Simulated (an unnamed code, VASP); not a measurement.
# Cross-check of ZnSe (Stilleite) between VASP and the unnamed code

One calculation is typed for both programs; each brings its own data sets and cutoff. How far apart do they land?

Method: plane waves, with VASP 6.6.1 beside it; zone-centre phonons at PBE, in the unnamed code.

## 1. The structure

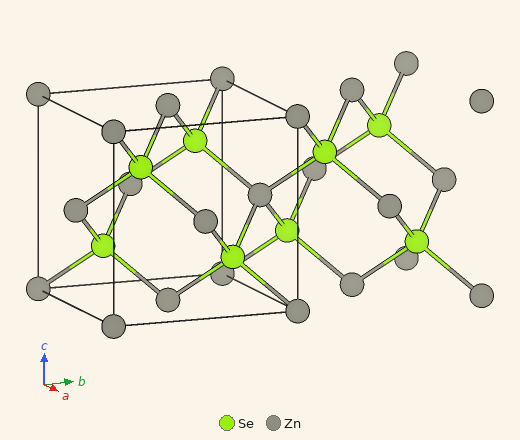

The cell as given, slightly off an axis (selenium green, zinc grey). 1×2×1 cells are drawn. This picture shows the conventional cell, with its axes. Bonds to atoms that aren't drawn are left out. Some periodic images of atoms are drawn too.

## 2. VASP: zone-centre phonons, PBE

Second derivatives magnify differences that forces hide, and they need a tight electronic threshold.

Lines of VASP's logs that name or quote its potential files are left out.

Contents of INCAR:

```
SYSTEM = ZnSe
PREC = Accurate
ENCUT = 450
EDIFF = 1E-08
NELM = 100
ISMEAR = 0
SIGMA = 0.03
LREAL = .FALSE.
ALGO = Normal
GGA = PE
NBANDS = 15
LORBIT = 11
LWAVE = .FALSE.
LCHARG = .FALSE.
KPAR = 4
IBRION = 8
LEPSILON = .TRUE.
LPEAD = .TRUE.
ISIF = 2
```

Contents of POSCAR:

```
ZnSe
1.0
    0.0000000000      2.8689388089      2.8689388089
    2.8689388089      0.0000000000      2.8689388089
    2.8689388089      2.8689388089      0.0000000000
Se Zn
1 1
Direct
    0.7500000000      0.7500000000      0.7500000000
    0.0000000000      0.0000000000      0.0000000000
```

Contents of KPOINTS:

```
Automatic mesh
0
Gamma
10 10 10
0 0 0
```

PAW data sets: Se and Zn (PBE family, release 64).

On the command line:

```console
$ mpirun -np 4 vasp_std
```

Numbers of over 12 decimals in the logs are rounded to 6 here.

What it wrote:

```text
[banner, memory and clock lines left out]
running    4 mpi-ranks, on    1 nodes
 distrk:  each k-point on    1 cores,    4 groups
 distr:  one band on    1 cores,    1 groups

 POSCAR found type information on POSCAR SeZn
 POSCAR found :  2 types and       2 ions
 LDA part: xc-table for (Slater+PW92), standard interpolation
 POSCAR, INCAR and KPOINTS ok, starting setup
 FFT: planning ... GRIDC
 FFT: planning ... GRID_SOFT
 FFT: planning ... GRID
 WAVECAR not read
 entering main loop
       N       E                     dE             d eps       ncg     rms          rms(c)
DAV:   1     0.843349074042E+02    0.84335E+02   -0.81960E+03  1410   0.120E+03
DAV:   2    -0.938622348222E+00   -0.85274E+02   -0.80602E+02  1557   0.245E+02
DAV:   3    -0.627570563719E+01   -0.53371E+01   -0.53139E+01  1704   0.619E+01
DAV:   4    -0.632210554944E+01   -0.46400E-01   -0.46388E-01  1634   0.613E+00
DAV:   5    -0.632233209607E+01   -0.22655E-03   -0.22654E-03  1823   0.398E-01    0.445E+00
DAV:   6    -0.604839888048E+01    0.27393E+00   -0.56946E-01  2057   0.246E+01    0.342E+00
DAV:   7    -0.603064084263E+01    0.17758E-01   -0.15947E-01  1543   0.367E+00    0.145E+00
DAV:   8    -0.603061162024E+01    0.29222E-04   -0.43598E-03  1727   0.624E-01    0.440E-01
DAV:   9    -0.603089104820E+01   -0.27943E-03   -0.10894E-03  1627   0.255E-01    0.692E-02
DAV:  10    -0.603098832883E+01   -0.97281E-04   -0.14296E-04  1698   0.944E-02    0.177E-02
DAV:  11    -0.603099530103E+01   -0.69722E-05   -0.28161E-05  1564   0.379E-02    0.531E-03
DAV:  12    -0.603099647869E+01   -0.11777E-05   -0.26359E-06  1718   0.945E-03    0.327E-03
DAV:  13    -0.603099654922E+01   -0.70529E-07   -0.58367E-07  1578   0.617E-03    0.675E-04
DAV:  14    -0.603099659715E+01   -0.47921E-07   -0.47639E-08  1774   0.221E-03    0.475E-04
DAV:  15    -0.603099659957E+01   -0.24263E-08   -0.42844E-09  1167   0.107E-03
   1 F= -.60309966E+01 E0= -.60309966E+01  d E =-.518268E-24
 Linear response reoptimize wavefunctions to high precision
DAV:   1    -0.603099661207E+01   -0.12496E-07   -0.76023E-10  1300   0.457E-04
DAV:   2    -0.603099661210E+01   -0.29104E-10   -0.15580E-10   817   0.106E-04
 Linear response to external field (no local field effect), progress :
  Direction:   1
       N       E                     dE             d eps       ncg     rms          rms(c)
RMM:   1    -0.926685443806E+00   -0.92669E+00   -0.38934E+00  1146   0.369E+00
RMM:   2    -0.999631071841E+00   -0.72946E-01   -0.16705E-02  1266   0.716E-01
RMM:   3    -0.999837880497E+00   -0.20681E-03   -0.39762E-04  1251   0.107E-01
RMM:   4    -0.999840205381E+00   -0.23249E-05   -0.48896E-05  1270   0.228E-02
RMM:   5    -0.999840061657E+00    0.14372E-06   -0.28189E-06  1272   0.572E-03
RMM:   6    -0.999840020002E+00    0.41655E-07   -0.44514E-07   856   0.159E-03
RMM:   7    -0.999840004859E+00    0.15143E-07   -0.48178E-08   330   0.472E-04
RMM:   8    -0.999840002711E+00    0.21485E-08   -0.60141E-09   245   0.144E-04
 change of polarisation eV/A/(eV/A) component  1 :     2.000     0.948     0.247
 dielectric tensor                  component  1 :     8.662     3.631     0.945
 Linear response to external field (no local field effect), progress :
  Direction:   2
       N       E                     dE             d eps       ncg     rms          rms(c)
RMM:   1    -0.100430527369E+01   -0.10043E+01   -0.42778E+00  1152   0.372E+00
RMM:   2    -0.108210855340E+01   -0.77803E-01   -0.17434E-02  1266   0.732E-01
RMM:   3    -0.108237956380E+01   -0.27101E-03   -0.48080E-04  1249   0.115E-01
RMM:   4    -0.108238169638E+01   -0.21326E-05   -0.55628E-05  1269   0.252E-02
RMM:   5    -0.108238151795E+01    0.17843E-06   -0.44505E-06  1279   0.710E-03
RMM:   6    -0.108238146571E+01    0.52235E-07   -0.55921E-07   840   0.192E-03
RMM:   7    -0.108238145248E+01    0.13237E-07   -0.69495E-08   348   0.583E-04
RMM:   8    -0.108238145002E+01    0.24521E-08   -0.21575E-08   273   0.182E-04
 change of polarisation eV/A/(eV/A) component  2 :     0.948     2.165    -0.365
 dielectric tensor                  component  2 :     3.630     9.294    -1.400
 Linear response to external field (no local field effect), progress :
  Direction:   3
       N       E                     dE             d eps       ncg     rms          rms(c)
RMM:   1    -0.481166130661E+00   -0.48117E+00   -0.17929E+00  1129   0.317E+00
RMM:   2    -0.534561448407E+00   -0.53395E-01   -0.12632E-02  1269   0.621E-01
RMM:   3    -0.534736752740E+00   -0.17530E-03   -0.22459E-04  1262   0.811E-02
RMM:   4    -0.534738136357E+00   -0.13836E-05   -0.16029E-05  1273   0.146E-02
RMM:   5    -0.534738144341E+00   -0.79840E-08   -0.11292E-06  1258   0.365E-03
RMM:   6    -0.534738150059E+00   -0.57176E-08   -0.71731E-08   782   0.863E-04
 change of polarisation eV/A/(eV/A) component  3 :     0.248    -0.366     1.069
 dielectric tensor                  component  3 :     0.949    -1.401     5.098
 Linear response to external field, progress :
  Direction:   1
       N       E                     dE             d eps       ncg     rms          rms(c)
RMM:   1    -0.804334261984E+00   -0.80433E+00   -0.33243E+00  4115   0.352E+00
RMM:   2    -0.872035459876E+00   -0.67701E-01   -0.15484E-02  4603   0.692E-01    0.142E+00
RMM:   3    -0.840919715899E+00    0.31116E-01   -0.28290E-02  8784   0.868E-01    0.775E-01
[...]
RMM:   5    -0.890879497322E+00   -0.18632E-01   -0.10045E-03  8489   0.219E-01    0.394E-02
RMM:   6    -0.891628026668E+00   -0.74853E-03    0.17817E-06  8832   0.400E-02    0.175E-02
RMM:   7    -0.892932290087E+00   -0.13043E-02    0.85623E-06  9079   0.235E-02    0.171E-03
RMM:   8    -0.893043148450E+00   -0.11086E-03    0.56724E-06  9267   0.406E-03    0.109E-03
RMM:   9    -0.893028975124E+00    0.14173E-04    0.14919E-06  9350   0.142E-03    0.143E-04
RMM:  10    -0.893032041697E+00   -0.30666E-05    0.44470E-07  8854   0.364E-04    0.346E-05
RMM:  11    -0.893030085278E+00    0.19564E-05   -0.78074E-09  7549   0.117E-04    0.137E-05
RMM:  12    -0.893029330702E+00    0.75458E-06    0.80847E-08  6235   0.594E-05    0.288E-06
 change of polarisation eV/A/(eV/A) component  1 :     1.641     0.375     0.209
 dielectric tensor                  component  1 :     7.286     1.436     0.801
 Linear response to external field, progress :
  Direction:   2
       N       E                     dE             d eps       ncg     rms          rms(c)
RMM:   1    -0.804421594100E+00   -0.80442E+00   -0.33251E+00  4114   0.352E+00
RMM:   2    -0.872034606832E+00   -0.67613E-01   -0.15515E-02  4603   0.691E-01    0.142E+00
RMM:   3    -0.840919129991E+00    0.31115E-01   -0.28330E-02  8804   0.868E-01    0.775E-01
RMM:   4    -0.872246245316E+00   -0.31327E-01   -0.29296E-02 10800   0.926E-01    0.165E-01
RMM:   5    -0.890881126734E+00   -0.18635E-01   -0.10306E-03  8494   0.219E-01    0.394E-02
RMM:   6    -0.891626732272E+00   -0.74561E-03   -0.41995E-06  8824   0.400E-02    0.175E-02
RMM:   7    -0.892932335398E+00   -0.13056E-02    0.72806E-06  9082   0.235E-02    0.171E-03
RMM:   8    -0.893043222338E+00   -0.11089E-03    0.55112E-06  9275   0.406E-03    0.109E-03
RMM:   9    -0.893029226588E+00    0.13996E-04    0.16712E-06  9338   0.142E-03    0.143E-04
RMM:  10    -0.893032279800E+00   -0.30532E-05    0.43186E-07  8860   0.365E-04    0.344E-05
RMM:  11    -0.893030299442E+00    0.19804E-05    0.67123E-08  7529   0.116E-04    0.137E-05
RMM:  12    -0.893029588951E+00    0.71049E-06    0.10403E-07  6228   0.591E-05    0.281E-06
 change of polarisation eV/A/(eV/A) component  2 :     0.344     1.641     0.166
 dielectric tensor                  component  2 :     1.319     7.286     0.635
 Linear response to external field, progress :
  Direction:   3
       N       E                     dE             d eps       ncg     rms          rms(c)
RMM:   1    -0.804321683717E+00   -0.80432E+00   -0.33241E+00  4115   0.352E+00
RMM:   2    -0.872012249166E+00   -0.67691E-01   -0.15267E-02  4601   0.691E-01    0.142E+00
RMM:   3    -0.840917868624E+00    0.31094E-01   -0.28318E-02  8783   0.868E-01    0.775E-01
RMM:   4    -0.872247134782E+00   -0.31329E-01   -0.29297E-02 10786   0.926E-01    0.165E-01
RMM:   5    -0.890880199568E+00   -0.18633E-01   -0.10258E-03  8490   0.219E-01    0.394E-02
RMM:   6    -0.891629006128E+00   -0.74881E-03   -0.16492E-06  8816   0.400E-02    0.175E-02
RMM:   7    -0.892932587088E+00   -0.13036E-02    0.78190E-06  9080   0.235E-02    0.171E-03
RMM:   8    -0.893043037906E+00   -0.11045E-03    0.56204E-06  9272   0.405E-03    0.109E-03
RMM:   9    -0.893029268935E+00    0.13769E-04    0.16732E-06  9343   0.143E-03    0.144E-04
RMM:  10    -0.893032108092E+00   -0.28392E-05    0.49227E-07  8870   0.362E-04    0.353E-05
RMM:  11    -0.893030331458E+00    0.17766E-05   -0.23303E-08  7636   0.120E-04    0.137E-05
RMM:  12    -0.893029565599E+00    0.76586E-06    0.97787E-08  6188   0.583E-05    0.315E-06
 change of polarisation eV/A/(eV/A) component  3 :     0.278     0.306     1.641
 dielectric tensor                  component  3 :     1.065     1.171     7.286
 Linear response DOF=           2
 Linear response progress:
  Degree of freedom:   1/  2
       N       E                     dE             d eps       ncg     rms          rms(c)
RMM:   1    -0.824335946631E-01   -0.82434E-01    0.10689E-01 12334   0.165E+00
RMM:   2    -0.820312302200E-01    0.40236E-03   -0.28401E-03  8064   0.442E-01    0.109E-01
RMM:   3    -0.822471265612E-01   -0.21590E-03   -0.12878E-04  8970   0.885E-02    0.603E-02
RMM:   4    -0.826387726859E-01   -0.39165E-03   -0.46856E-05  9069   0.451E-02    0.780E-03
RMM:   5    -0.826610360521E-01   -0.22263E-04   -0.31183E-06  9045   0.853E-03    0.417E-03
RMM:   6    -0.826533325329E-01    0.77035E-05   -0.35999E-07  8983   0.229E-03    0.148E-03
RMM:   7    -0.826519210861E-01    0.14114E-05   -0.48041E-08  8818   0.101E-03    0.231E-04
RMM:   8    -0.826540213456E-01   -0.21003E-05   -0.93751E-09  9237   0.242E-04    0.607E-05
RMM:   9    -0.826539581163E-01    0.63229E-07   -0.73066E-09  8747   0.132E-04    0.914E-06
RMM:  10    -0.826538988123E-01    0.59304E-07    0.48783E-10  9328   0.223E-05    0.729E-06
RMM:  11    -0.826539213344E-01   -0.22522E-07   -0.52900E-10  8820   0.130E-05    0.185E-06
RMM:  12    -0.826539272001E-01   -0.58657E-08   -0.56180E-10  6913   0.563E-06    0.240E-07
 first order change of Fermi-energy   0.32434E-03
 force on displaced ion       1 direction 1 :  -5.061   0.000   0.000
 Born effective charge ion    1 direction 1 :  -2.104   0.000   0.000
 Linear response progress:
  Degree of freedom:   2/  2
       N       E                     dE             d eps       ncg     rms          rms(c)
RMM:   1    -0.211715676911E+00   -0.21172E+00   -0.17853E-02  7182   0.194E+00
RMM:   2    -0.210219684191E+00    0.14960E-02   -0.21663E-03  8172   0.331E-01    0.792E-02
RMM:   3    -0.209894602040E+00    0.32508E-03   -0.37102E-05  9185   0.421E-02    0.479E-02
RMM:   4    -0.209431889149E+00    0.46271E-03   -0.21023E-05  9395   0.304E-02    0.262E-03
RMM:   5    -0.209437175216E+00   -0.52861E-05   -0.18328E-06  9901   0.424E-03    0.757E-04
RMM:   6    -0.209432697544E+00    0.44777E-05    0.11413E-08  9915   0.135E-03    0.401E-04
RMM:   7    -0.209431931830E+00    0.76571E-06   -0.62994E-08  9464   0.628E-04    0.449E-05
RMM:   8    -0.209432027072E+00   -0.95242E-07    0.56689E-09 10163   0.109E-04    0.251E-05
RMM:   9    -0.209432169811E+00   -0.14274E-06   -0.23953E-09  9714   0.625E-05    0.539E-06
RMM:  10    -0.209432172637E+00   -0.28261E-08    0.37315E-09 10442   0.146E-05    0.334E-06
 first order change of Fermi-energy  -0.39231E-04
 force on displaced ion       2 direction 1 :  -5.098   0.000   0.000
 Born effective charge ion    2 direction 1 :   2.102   0.000   0.000
 Born effective charges drift removed
 Linear response finished
```

From OUTCAR (step 2):

```text
ion  position               nearest neighbor table
   1  0.750  0.750  0.750-   2 2.48   2 2.48   2 2.48   2 2.48
   2  0.000  0.000  0.000-   1 2.48   1 2.48   1 2.48   1 2.48

  LATTYP: Found a face centered cubic cell.
 ALAT       =     5.7378776178

 Subroutine GETGRP returns: Found 24 space group operations
 (whereof 24 operations were pure point group operations)

The static configuration has the point symmetry T_d .

 Found     47 irreducible k-points:

   k-points           NKPTS =     47   k-points in BZ     NKDIM =     47   number of bands    NBANDS=     15

   dimension x,y,z NGX =    28 NGY =   28 NGZ =   28
   dimension x,y,z NGXF=    56 NGYF=   56 NGZF=   56

   ENCUT  =  450.0 eV  33.07 Ry    5.75 a.u.   7.02  7.02  7.02*2*pi/ulx,y,z

   NELECT =      18.0000    total number of electrons

 k-points in reciprocal lattice and weights: Automatic mesh
   0.00000000  0.00000000  0.00000000       0.001
   0.10000000  0.00000000  0.00000000       0.008
   0.20000000  0.00000000  0.00000000       0.008
   0.30000000  0.00000000  0.00000000       0.008
   0.40000000  0.00000000  0.00000000       0.008
   0.50000000  0.00000000  0.00000000       0.004
   0.10000000  0.10000000  0.00000000       0.006
   0.20000000  0.10000000  0.00000000       0.024
   0.30000000  0.10000000  0.00000000       0.024
[...]
-0.30000000  0.40000000  0.20000000       0.024
  -0.30000000  0.50000000  0.20000000       0.012

 average (electrostatic) potential at core
       1 -56.2081       2 -37.3211

  Total       -0.0029313     -0.0029313     -0.0029313      0.0000000      0.0000000      0.0000000
  in kB       -0.0994441     -0.0994441     -0.0994441      0.0000000      0.0000000      0.0000000
  external PRESSURE =      -0.0994441 kB  Pullay stress =       0.0000000 kB

  energy-cutoff  :      450.00
  volume of cell :       47.23
      direct lattice vectors                 reciprocal lattice vectors
     0.000000000  2.868938809  2.868938809    -0.174280469  0.174280469  0.174280469
     2.868938809  0.000000000  2.868938809     0.174280469 -0.174280469  0.174280469
     2.868938809  2.868938809  0.000000000     0.174280469  0.174280469 -0.174280469

 POSITION                                       TOTAL-FORCE (eV/Angst)
 -----------------------------------------------------------------------------------
      4.30341      4.30341      4.30341        -0.000000      0.000000     -0.000000
      0.00000      0.00000      0.00000         0.000000     -0.000000      0.000000
 -----------------------------------------------------------------------------------
    total drift:                                0.000002      0.000002      0.000001

 MACROSCOPIC STATIC DIELECTRIC TENSOR (including local field effects in DFT)
 ------------------------------------------------------
           7.285882    -0.000000     0.000000
           0.000000     7.285882    -0.000000
           0.000000     0.000000     7.285882
 ------------------------------------------------------

 PIEZOELECTRIC TENSOR (including local field effects)  for field in x, y, z        (C/m^2)
          XX          YY          ZZ          XY          YZ          ZX
  --------------------------------------------------------------------------------
  x    -0.00000    -0.00000    -0.00000     0.00000     0.71122     0.00000
  y     0.00000    -0.00000     0.00000     0.00000     0.00000     0.71122
  z    -0.00000    -0.00000     0.00000     0.71122     0.00000     0.00000

 BORN EFFECTIVE CHARGES (including local field effects) (in |e|, cummulative output)
 ---------------------------------------------------------------------------------
 ion    1
    1    -2.10381     0.00000     0.00000
    2    -0.00000    -2.10381    -0.00000
    3     0.00000    -0.00000    -2.10381
 ion    2
    1     2.10381    -0.00000    -0.00000
    2     0.00000     2.10381     0.00000
    3    -0.00000     0.00000     2.10381

 Eigenvectors and eigenvalues of the dynamical matrix
 ----------------------------------------------------

   1 f  =    5.892300 THz    37.022411 2PiTHz  196.545960 cm-1    24.368582 meV
             X         Y         Z           dx          dy          dz
      4.303408  4.303408  4.303408     0.002535   -0.669323   -0.056129
      0.000000  0.000000  0.000000    -0.002796    0.738247    0.061909

   2 f  =    5.892300 THz    37.022411 2PiTHz  196.545960 cm-1    24.368582 meV
             X         Y         Z           dx          dy          dz
      4.303408  4.303408  4.303408     0.277511    0.052159   -0.609441
      0.000000  0.000000  0.000000    -0.306088   -0.057530    0.672198

   3 f  =    5.892300 THz    37.022411 2PiTHz  196.545960 cm-1    24.368582 meV
             X         Y         Z           dx          dy          dz
      4.303408  4.303408  4.303408     0.611663   -0.020890    0.276735
      0.000000  0.000000  0.000000    -0.674649    0.023041   -0.305232

   4 f/i=    0.010924 THz     0.068636 2PiTHz    0.364376 cm-1     0.045177 meV
             X         Y         Z           dx          dy          dz
      4.303408  4.303408  4.303408    -0.504562   -0.537311   -0.074591
      0.000000  0.000000  0.000000    -0.457455   -0.487147   -0.067627

   5 f/i=    0.010924 THz     0.068636 2PiTHz    0.364376 cm-1     0.045177 meV
             X         Y         Z           dx          dy          dz
      4.303408  4.303408  4.303408    -0.542030    0.495299    0.098646
      0.000000  0.000000  0.000000    -0.491426    0.449057    0.089437

   6 f/i=    0.010924 THz     0.068636 2PiTHz    0.364376 cm-1     0.045177 meV
             X         Y         Z           dx          dy          dz
      4.303408  4.303408  4.303408    -0.021676    0.121758   -0.730448
      0.000000  0.000000  0.000000    -0.019653    0.110391   -0.662253

 MACROSCOPIC STATIC DIELECTRIC TENSOR IONIC CONTRIBUTION
 ------------------------------------------------------
           3.338624     0.000000    -0.000000
           0.000000     3.338624     0.000000
          -0.000000     0.000000     3.338624
 ------------------------------------------------------

 ELASTIC MODULI CONTR FROM IONIC RELAXATION (kBar)
 Direction    XX          YY          ZZ          XY          YZ          ZX
 --------------------------------------------------------------------------------
 XX          -0.0000     -0.0000      0.0000     -0.0000      0.0000     -0.0000
 YY          -0.0000     -0.0000     -0.0000     -0.0000     -0.0000     -0.0000
 ZZ           0.0000     -0.0000     -0.0000      0.0000     -0.0000     -0.0000
 XY          -0.0000     -0.0000      0.0000   -135.8323      0.0000      0.0000
 YZ           0.0000     -0.0000     -0.0000      0.0000   -135.8323      0.0000
 ZX          -0.0000     -0.0000     -0.0000      0.0000      0.0000   -135.8323
 --------------------------------------------------------------------------------

 PIEZOELECTRIC TENSOR IONIC CONTR  for field in x, y, z        (C/m^2)
          XX          YY          ZZ          XY          YZ          ZX
  --------------------------------------------------------------------------------
  x     0.00000    -0.00000    -0.00000     0.00000    -0.63366     0.00000
  y    -0.00000    -0.00000    -0.00000    -0.00000    -0.00000    -0.63366
  z    -0.00000    -0.00000     0.00000    -0.63366     0.00000    -0.00000
```

[end of part 1 of 2]

[Lines on the potential files, build, host, timing and source positions are cut from VASP's logs without a mark.]

[Logs are printed without paths, hosts, clocks, repeated set-up lines and the standing remarks that a program may print on its own settings, such as how far it seeks lower states.]

[Hosts, paths, dates, database ids (printed as entryN), source tags and the programs' standing remarks are cut or masked in the printed files.]
